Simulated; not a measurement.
## Geometry relaxation of C₂H₇Cl₄NSn

System: C₂H₇Cl₄NSn.
Method: RKS PBE0-D4/def2-TZVP.

The geometry is a transition state displaced along its imaginary mode. The reaction was set up to form Sn1–N7 and Cl2–H6 and to break Sn1–Cl2 and H6–N7 (atoms counted from 1 in the order of the input); sticks are drawn by distance alone. Figures and captions count atoms from 1; the log counts them from 0 in places.

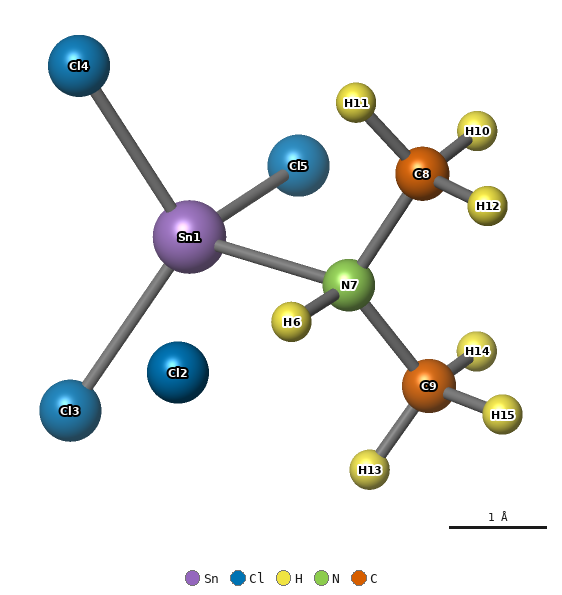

Figure 1. The starting structure (ball-and-stick view, seen at a tilt; atoms are numbered from 1 in the order of the input). Sticks mark near contacts.

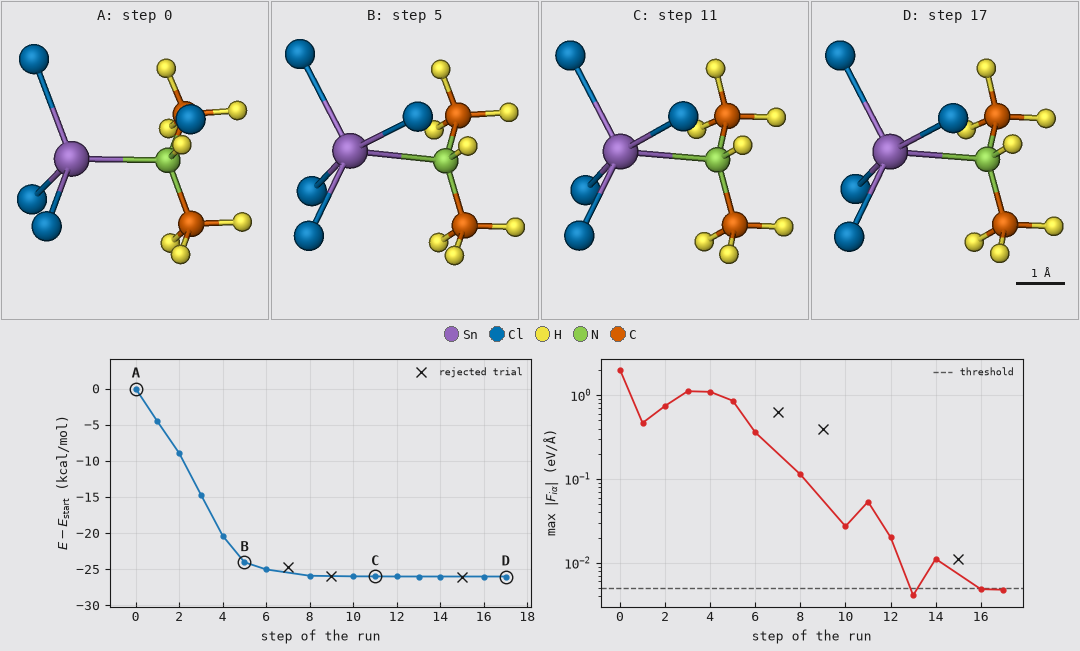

Figure 2. Frames of the relaxation (ball-and-stick view, seen at a tilt) above the curves, on which the letters mark them (the first geometry is step 0 here and step 1 in the log).

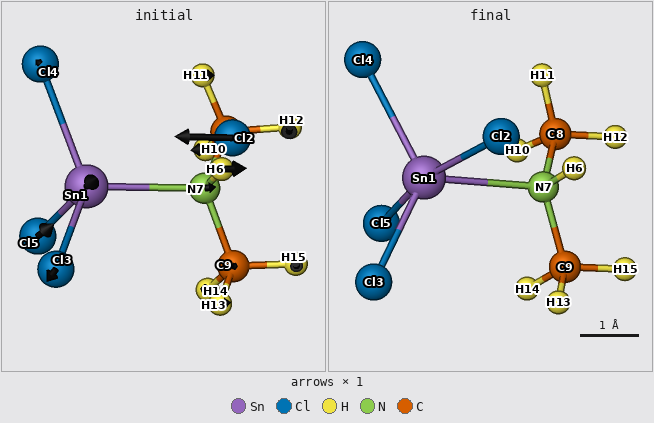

Figure 3. Before (left) and after (right) the relaxation, at one scale (ball-and-stick view, seen at a tilt). The black arrows give the displacements, at true length. Cl2 moves most after the best rigid fit: 1.04 Å. By element the largest moves are Cl 1.04 Å, Sn 0.47 Å, H 0.46 Å, N 0.20 Å, C 0.11 Å. Distances before and after: Sn1–Cl2 3.359 → 2.406 Å, Sn1–N7 2.105 → 2.256 Å, Sn1–Cl5 2.313 → 2.383 Å, Sn1–Cl3 2.271 → 2.316 Å. New bonds form: Sn1–Cl2 (3.36 → 2.41 Å). Among the angles that change: Cl3–Sn1–Cl5 108.0° → 93.8°, Cl5–Sn1–N7 98.7° → 84.8°, Cl4–Sn1–Cl5 107.0° → 94.2°. Over 17 geometry steps the energy falls by 26.0 kcal/mol. The largest force component goes from 2 to 0.0048 eV/Å. The line search rejected the trial steps at points 7, 9, 15 (counted from 0) and went back. (Atoms are counted from 1 in the order of the input.)

These pictures come from the run below.

### Input
```yaml
crystal:
  periodic: [false, false, false]
  atoms:
    - {symbol: Sn, position_ang: [-0.739306, -0.689597, 1.460465]}
    - {symbol: Cl, position_ang: [2.403610, -1.455342, 0.557514]}
    - {symbol: Cl, position_ang: [-1.023714, -2.942796, 1.418831]}
    - {symbol: Cl, position_ang: [0.080644, 0.188238, 3.393589]}
    - {symbol: Cl, position_ang: [-2.798089, 0.296979, 1.089740]}
    - {symbol: H, position_ang: [1.148501, -0.500457, -0.021419]}
    - {symbol: N, position_ang: [0.273123, 0.041966, -0.233953]}
    - {symbol: C, position_ang: [0.540799, 1.481897, -0.187395]}
    - {symbol: C, position_ang: [-0.334288, -0.398995, -1.493201]}
    - {symbol: H, position_ang: [-0.375934, 2.053248, -0.338669]}
    - {symbol: H, position_ang: [0.983553, 1.734015, 0.782138]}
    - {symbol: H, position_ang: [1.275916, 1.721068, -0.975150]}
    - {symbol: H, position_ang: [-0.410502, -1.488547, -1.499661]}
    - {symbol: H, position_ang: [-1.329747, 0.048052, -1.630448]}
    - {symbol: H, position_ang: [0.305334, -0.089827, -2.322481]}
basis:
  gaussian: {orbitals: def2-TZVP}
hamiltonian: {xc: pbe0, dispersion: d4}
relax: {f_tol: 0.005, max_steps: 200}
```

Launch command:
```bash
dft run in.yaml --threads 4 --pin off --events-out ev --progress --plain --max-ram 66560MiB --backend cuda --devices 0, --max-vram 37GiB
```

### The program's output
```
Functional definition: PBE0
  name "PBE0"
  cite "Adamo & Barone, J. Chem. Phys. 110, 6158 (1999) doi:10.1063/1.478522"
  cite "Perdew, Burke & Ernzerhof, Phys. Rev. Lett. 77, 3865 (1996) doi:10.1103/PhysRevLett.77.3865"
  parent pbe
  parameter a = 0.25
  parameter kappa = 0.804
  parameter beta = 0.06672455060314922
  exchange = (1 - a)*pbe_x(kappa = kappa, mu = beta*pi^2/3) + a*exact_x
  correlation = pbe_c(beta = beta)
2356 factors; their error is unknown
mean field evaluation 1: about -59578.5820 eV, gradient 5.9e1 eV
mean field evaluation 2: about -59571.7498 eV, gradient 8.1e1 eV
mean field evaluation 4: about -59586.3877 eV, gradient 4.5e0 eV
mean field evaluation 8: about -59586.4262 eV, gradient 1.5e-1 eV
mean field evaluation 16: about -59586.6282 eV, gradient 8.8e-4 eV
mean field -59586.62815948 eV, -2189.7681955937 hartree, gradient 3.1e-5 eV, S^2 0.000000; 0 other end points of the search recorded, 0 dependent functions left out
the calculation of the forces begins
reference -59586.62819858 eV, -2189.7681970307 hartree; 58, 58 occupied and 275, 275 virtual orbitals, 2356 factors
relax step   1: F+E_penalty+E_count = -59587.15378343 eV  Δ(F+E_penalty+E_count) = +0.000e0 eV  max|allowed force component| = 2.009e0 eV/Å  Δτ_max = 0.0000 Å  (31 SCF iters, accepted)
these checks for a lower state are left out or cut short: starts, cluster_reference, orbital_swaps, neighbouring_geometries, increment
2356 factors; their error is unknown
mean field -59586.82574226 eV, -2189.7754566268 hartree, gradient 1.3e-5 eV, S^2 0.000000; 0 other end points of the search recorded, 0 dependent functions left out
[... from here on the field's lines of each further geometry are left out, up to the last ...]
relax step   2: F+E_penalty+E_count = -59587.35105101 eV  Δ(F+E_penalty+E_count) = -1.973e-1 eV  max|allowed force component| = 4.666e-1 eV/Å  Δτ_max = 0.1926 Å  (32 SCF iters, accepted)
relax step   3: F+E_penalty+E_count = -59587.54143695 eV  Δ(F+E_penalty+E_count) = -1.904e-1 eV  max|allowed force component| = 7.453e-1 eV/Å  Δτ_max = 0.1987 Å  (31 SCF iters, accepted)
relax step   4: F+E_penalty+E_count = -59587.79080099 eV  Δ(F+E_penalty+E_count) = -2.494e-1 eV  max|allowed force component| = 1.115e0 eV/Å  Δτ_max = 0.1969 Å  (32 SCF iters, accepted)
relax step   5: F+E_penalty+E_count = -59588.03718902 eV  Δ(F+E_penalty+E_count) = -2.464e-1 eV  max|allowed force component| = 1.096e0 eV/Å  Δτ_max = 0.1921 Å  (39 SCF iters, accepted)
relax step   6: F+E_penalty+E_count = -59588.19599234 eV  Δ(F+E_penalty+E_count) = -1.588e-1 eV  max|allowed force component| = 8.592e-1 eV/Å  Δτ_max = 0.1963 Å  (36 SCF iters, accepted)
relax step   7: F+E_penalty+E_count = -59588.23913983 eV  Δ(F+E_penalty+E_count) = -4.315e-2 eV  max|allowed force component| = 3.599e-1 eV/Å  Δτ_max = 0.1953 Å  (31 SCF iters, accepted)
relax step   8: F+E_penalty+E_count = -59588.22322530 eV  Δ(F+E_penalty+E_count) = +1.591e-2 eV  max|allowed force component| = 6.378e-1 eV/Å  Δτ_max = 0.1739 Å  (32 SCF iters, rejected (line search))
relax step   9: F+E_penalty+E_count = -59588.27705775 eV  Δ(F+E_penalty+E_count) = -3.792e-2 eV  max|allowed force component| = 1.135e-1 eV/Å  Δτ_max = 0.0856 Å  (31 SCF iters, accepted)
relax step  10: F+E_penalty+E_count = -59588.27604647 eV  Δ(F+E_penalty+E_count) = +1.011e-3 eV  max|allowed force component| = 3.936e-1 eV/Å  Δτ_max = 0.0671 Å  (32 SCF iters, rejected (line search))
relax step  11: F+E_penalty+E_count = -59588.28058147 eV  Δ(F+E_penalty+E_count) = -3.524e-3 eV  max|allowed force component| = 2.727e-2 eV/Å  Δτ_max = 0.0330 Å  (32 SCF iters, accepted)
relax step  12: F+E_penalty+E_count = -59588.28082176 eV  Δ(F+E_penalty+E_count) = -2.403e-4 eV  max|allowed force component| = 5.365e-2 eV/Å  Δτ_max = 0.0213 Å  (32 SCF iters, accepted)
relax step  13: F+E_penalty+E_count = -59588.28144237 eV  Δ(F+E_penalty+E_count) = -6.206e-4 eV  max|allowed force component| = 2.024e-2 eV/Å  Δτ_max = 0.0213 Å  (33 SCF iters, accepted)
relax step  14: F+E_penalty+E_count = -59588.28153329 eV  Δ(F+E_penalty+E_count) = -9.092e-5 eV  max|allowed force component| = 4.106e-3 eV/Å  Δτ_max = 0.0091 Å  (34 SCF iters, accepted)
relax step  15: F+E_penalty+E_count = -59588.28156616 eV  Δ(F+E_penalty+E_count) = -3.287e-5 eV  max|allowed force component| = 1.116e-2 eV/Å  Δτ_max = 0.0103 Å  (34 SCF iters, accepted)
relax step  16: F+E_penalty+E_count = -59588.28153101 eV  Δ(F+E_penalty+E_count) = +3.516e-5 eV  max|allowed force component| = 1.120e-2 eV/Å  Δτ_max = 0.0122 Å  (34 SCF iters, rejected (line search))
relax step  17: F+E_penalty+E_count = -59588.28158048 eV  Δ(F+E_penalty+E_count) = -1.432e-5 eV  max|allowed force component| = 4.860e-3 eV/Å  Δτ_max = 0.0060 Å  (35 SCF iters, accepted)
the calculation of the forces begins
reference -59587.74985373 eV, -2189.8094170972 hartree; 58, 58 occupied and 275, 275 virtual orbitals, 2356 factors
relax step  18: F+E_penalty+E_count = -59588.28158494 eV  Δ(F+E_penalty+E_count) = -4.461e-6 eV  max|allowed force component| = 4.786e-3 eV/Å  Δτ_max = 0.0052 Å  (35 SCF iters, accepted)
2356 factors; their error is unknown
mean field evaluation 160: about -59587.7498 eV, gradient 3.0e-2 eV
mean field -59587.74981461 eV, -2189.8094156592 hartree, gradient 8.8e-6 eV, S^2 0.000000; 1 other end points of the search recorded, 0 dependent functions left out
the calculation of the forces begins
reference -59587.74985373 eV, -2189.8094170972 hartree; 58, 58 occupied and 275, 275 virtual orbitals, 2356 factors
Total energy: -59588.28162407 eV, -2189.8289592966 hartree
Atom 0 at    -0.325029    -0.903511     1.517524 Å, force     0.004786    -0.002436     0.002067 eV/Å
Atom 1 at     1.901630    -1.808510     1.399082 Å, force    -0.001226    -0.000127    -0.001785 eV/Å
Atom 2 at    -1.318389    -2.991652     1.381958 Å, force    -0.000972     0.000219    -0.000124 eV/Å
Atom 3 at     0.080837     0.215695     3.503745 Å, force    -0.002979     0.001672    -0.001634 eV/Å
Atom 4 at    -2.353803     0.264006     1.068832 Å, force     0.001061     0.000262     0.001266 eV/Å
Atom 5 at     1.360850    -0.306846    -0.382322 Å, force    -0.002946     0.000356    -0.000436 eV/Å
Atom 6 at     0.417747     0.081014    -0.372079 Å, force     0.003442     0.000793    -0.000741 eV/Å
Atom 7 at     0.491434     1.543444    -0.264026 Å, force    -0.000245    -0.003022     0.004342 eV/Å
Atom 8 at    -0.306603    -0.367997    -1.567845 Å, force    -0.000383    -0.003028     0.004129 eV/Å
Atom 9 at    -0.514621     1.939454    -0.135167 Å, force    -0.003105     0.001476    -0.000308 eV/Å
Atom 10 at     1.095219     1.814160     0.602672 Å, force     0.000359     0.001467     0.001663 eV/Å
Atom 11 at     0.940483     1.965922    -1.166318 Å, force     0.002618     0.001282    -0.003743 eV/Å
Atom 12 at    -0.270043    -1.456284    -1.627969 Å, force    -0.000285    -0.000937    -0.001434 eV/Å
Atom 13 at    -1.345160    -0.049441    -1.492317 Å, force    -0.001545     0.000605    -0.000632 eV/Å
Atom 14 at     0.145348     0.060447    -2.465869 Å, force     0.001420     0.001420    -0.002631 eV/Å
Dipole moment:     0.355425     0.645958    -1.159470 e Å
```

### Trajectory as extended XYZ (Å, eV, eV/Å), 7 of the 18 frames kept, from step=1 to step=18
```
15
Properties=species:S:1:pos:R:3:forces:R:3 step=1 energy=-59587.15378
Sn   -0.7393   -0.6896    1.4605    0.2942  -0.1396   0.0587
Cl    2.4036   -1.4553    0.5575    0.2656  -0.4502   0.5427
Cl   -1.0237   -2.9428    1.4188   -0.0857  -0.0410  -0.0046
Cl    0.0806    0.1882    3.3936    0.0060   0.0227   0.0180
Cl   -2.7981    0.2970    1.0897   -0.0306  -0.0175   0.0319
H     1.1485   -0.5005   -0.0214    1.4040  -0.5090  -0.2499
N     0.2731    0.0420   -0.2340   -2.0085   1.1300  -0.4220
C     0.5408    1.4819   -0.1874    0.3744   0.0595  -0.0569
C    -0.3343   -0.3990   -1.4932   -0.2028   0.0653  -0.1128
H    -0.3759    2.0532   -0.3387    0.0175   0.0082  -0.0152
H     0.9836    1.7340    0.7821   -0.0477  -0.0061  -0.1538
H     1.2759    1.7211   -0.9751   -0.2918  -0.0327   0.2441
H    -0.4105   -1.4885   -1.4997    0.0136   0.0568   0.0111
H    -1.3297    0.0481   -1.6304    0.2439  -0.1297   0.0913
H     0.3053   -0.0898   -2.3225    0.0479  -0.0169   0.0175
15
Properties=species:S:1:pos:R:3:forces:R:3 step=4 energy=-59587.79080
Sn   -0.5061   -0.7997    1.4671    0.5715  -0.3565   0.1483
Cl    2.0819   -1.5815    1.0151   -0.4451  -0.0614   0.4301
Cl   -1.0738   -3.0137    1.4109   -0.1672  -0.1301  -0.0096
Cl    0.1459    0.1934    3.4204   -0.0193   0.1052   0.1374
Cl   -2.6200    0.1893    1.1539    0.1057  -0.0308   0.0004
H     1.2170   -0.4452   -0.1543   -0.9937   0.7176  -0.3944
N     0.2684    0.0916   -0.3112    1.1148  -0.4549  -0.0582
C     0.5229    1.5301   -0.2285   -0.0713  -0.0084  -0.0728
C    -0.3527   -0.3648   -1.5534    0.0999   0.0499  -0.0303
H    -0.4039    2.0946   -0.3317   -0.0231  -0.0289   0.0382
H     0.9909    1.7590    0.7293   -0.0175   0.0204   0.0188
H     1.2135    1.8043   -1.0254    0.0154   0.1248  -0.0982
H    -0.4122   -1.4542   -1.5397   -0.0364   0.0062  -0.0246
H    -1.3501    0.0562   -1.6620   -0.0621   0.0262   0.0081
H     0.2781   -0.0595   -2.3906   -0.0717   0.0207  -0.0933
15
Properties=species:S:1:pos:R:3:forces:R:3 step=7 energy=-59588.23914
Sn   -0.3362   -0.9089    1.5212   -0.0686   0.0097   0.0455
Cl    1.8776   -1.7759    1.4881    0.3405  -0.0398  -0.1974
Cl   -1.2116   -3.0604    1.4429   -0.1507   0.1282  -0.0383
Cl    0.1150    0.2140    3.5035   -0.1893   0.0922  -0.0394
Cl   -2.3886    0.2060    1.0541    0.1161  -0.0588   0.0358
H     1.3519   -0.3203   -0.4243   -0.3599   0.1139   0.0461
N     0.4055    0.0817   -0.3987    0.2263  -0.1949   0.2064
C     0.5081    1.5402   -0.2642    0.0248   0.1630  -0.1108
C    -0.3394   -0.3410   -1.5887    0.0153  -0.0034  -0.1766
H    -0.4957    1.9746   -0.2165    0.1668  -0.1284   0.0016
H     1.0431    1.7816    0.6570   -0.0159   0.0088  -0.0531
H     1.0541    1.9643   -1.1197   -0.1438  -0.0758   0.1516
H    -0.3692   -1.4319   -1.6276   -0.0013   0.0386  -0.0176
H    -1.3621    0.0385   -1.5299    0.1348  -0.0288   0.0188
H     0.1473    0.0372   -2.4974   -0.0950  -0.0244   0.1272
15
Properties=species:S:1:pos:R:3:forces:R:3 step=9 energy=-59588.27706
Sn   -0.3283   -0.9074    1.5232    0.1132  -0.0276  -0.0182
Cl    1.9263   -1.7635    1.4188   -0.0600   0.0328  -0.0172
Cl   -1.2627   -3.0239    1.4288   -0.0133  -0.0036  -0.0107
Cl    0.0613    0.2387    3.4975   -0.0053   0.0123   0.0009
Cl   -2.3805    0.2049    1.0724    0.0054   0.0303  -0.0386
H     1.3432   -0.3283   -0.4020   -0.0859   0.0102   0.0301
N     0.4036    0.0731   -0.3829    0.1135  -0.0652   0.0489
C     0.5095    1.5319   -0.2610    0.0126  -0.0379   0.0619
C    -0.3283   -0.3470   -1.5824   -0.0194  -0.0514   0.0371
H    -0.4877    1.9546   -0.1821   -0.1062   0.0281   0.0160
H     1.0724    1.7841    0.6372    0.0308  -0.0006   0.0251
H     1.0161    1.9478   -1.1321    0.0297   0.0336  -0.0860
H    -0.3385   -1.4349   -1.6431    0.0150  -0.0340   0.0047
H    -1.3524    0.0109   -1.5157   -0.0654   0.0280   0.0092
H     0.1458    0.0588   -2.4767    0.0353   0.0449  -0.0630
15
Properties=species:S:1:pos:R:3:forces:R:3 step=12 energy=-59588.28082
Sn   -0.3213   -0.9003    1.5124   -0.0181  -0.0291   0.0537
Cl    1.9192   -1.7756    1.4162   -0.0070   0.0052  -0.0065
Cl   -1.2865   -3.0035    1.3988    0.0034   0.0120  -0.0063
Cl    0.0610    0.2420    3.4916    0.0002  -0.0028  -0.0116
Cl   -2.3648    0.2390    1.0540    0.0122  -0.0006  -0.0048
H     1.3528   -0.3243   -0.3969    0.0107  -0.0028  -0.0018
N     0.4137    0.0725   -0.3806    0.0030   0.0051  -0.0065
C     0.5030    1.5321   -0.2563    0.0008   0.0059   0.0137
C    -0.3212   -0.3583   -1.5753   -0.0038  -0.0148  -0.0033
H    -0.5006    1.9373   -0.1362   -0.0027   0.0081   0.0063
H     1.0973    1.7821    0.6231    0.0070   0.0307  -0.0027
H     0.9694    1.9614   -1.1463    0.0017  -0.0048  -0.0055
H    -0.3041   -1.4468   -1.6353   -0.0077  -0.0095  -0.0251
H    -1.3534   -0.0215   -1.4954   -0.0054  -0.0030  -0.0016
H     0.1356    0.0638   -2.4739    0.0058   0.0003   0.0021
15
Properties=species:S:1:pos:R:3:forces:R:3 step=15 energy=-59588.28157
Sn   -0.3242   -0.9035    1.5178   -0.0017   0.0013  -0.0017
Cl    1.9050   -1.8019    1.4045   -0.0008   0.0011  -0.0012
Cl   -1.3123   -2.9941    1.3830   -0.0003  -0.0007  -0.0001
Cl    0.0741    0.2219    3.5021    0.0020  -0.0002   0.0012
Cl   -2.3556    0.2590    1.0670    0.0014   0.0002  -0.0021
H     1.3592   -0.3108   -0.3849    0.0080  -0.0010  -0.0033
N     0.4173    0.0792   -0.3738   -0.0112  -0.0035   0.0078
C     0.4942    1.5413   -0.2626   -0.0034   0.0009  -0.0018
C    -0.3095   -0.3664   -1.5696   -0.0005   0.0044   0.0030
H    -0.5110    1.9392   -0.1310    0.0049  -0.0019  -0.0034
H     1.1000    1.8091    0.6038   -0.0010  -0.0019  -0.0014
H     0.9429    1.9648   -1.1649   -0.0019   0.0002   0.0024
H    -0.2763   -1.4548   -1.6316    0.0028   0.0013   0.0015
H    -1.3473   -0.0454   -1.4926    0.0039   0.0009  -0.0009
H     0.1432    0.0624   -2.4672   -0.0024  -0.0012   0.0001
15
Properties=species:S:1:pos:R:3:forces:R:3 step=18 energy=-59588.28158
Sn   -0.3250   -0.9035    1.5175    0.0048  -0.0024   0.0021
Cl    1.9016   -1.8085    1.3991   -0.0012  -0.0001  -0.0018
Cl   -1.3184   -2.9917    1.3820   -0.0010   0.0002  -0.0001
Cl    0.0808    0.2157    3.5037   -0.0030   0.0017  -0.0016
Cl   -2.3538    0.2640    1.0688    0.0011   0.0003   0.0013
H     1.3608   -0.3068   -0.3823   -0.0029   0.0004  -0.0004
N     0.4177    0.0810   -0.3721    0.0034   0.0008  -0.0007
C     0.4914    1.5434   -0.2640   -0.0002  -0.0030   0.0043
C    -0.3066   -0.3680   -1.5678   -0.0004  -0.0030   0.0041
H    -0.5146    1.9395   -0.1352   -0.0031   0.0015  -0.0003
H     1.0952    1.8142    0.6027    0.0004   0.0015   0.0017
H     0.9405    1.9659   -1.1663    0.0026   0.0013  -0.0037
H    -0.2700   -1.4563   -1.6280   -0.0003  -0.0009  -0.0014
H    -1.3452   -0.0494   -1.4923   -0.0015   0.0006  -0.0006
H     0.1453    0.0604   -2.4659    0.0014   0.0014  -0.0026
```

### Results in brief

- outcome: converged
- total energy: −59588.2816 eV
- mean-field energy: −59587.7499 eV
- dispersion energy: −0.5318 eV
- SCF solution under orbital rotations: stable
- largest force (length of the vector) at the end: 0.006 eV/Å
- dipole moment: 6.60 D
- hardware: 4 CPU threads and a GPU, shared host
- wall time: 49 s (CPU time 75 s)
- peak memory: 1.1 GiB

Hardware: one NVIDIA H100 GPU, with 4 threads of AMD EPYC 7R13. The machine and GPU were shared with other jobs. The program was a development build.
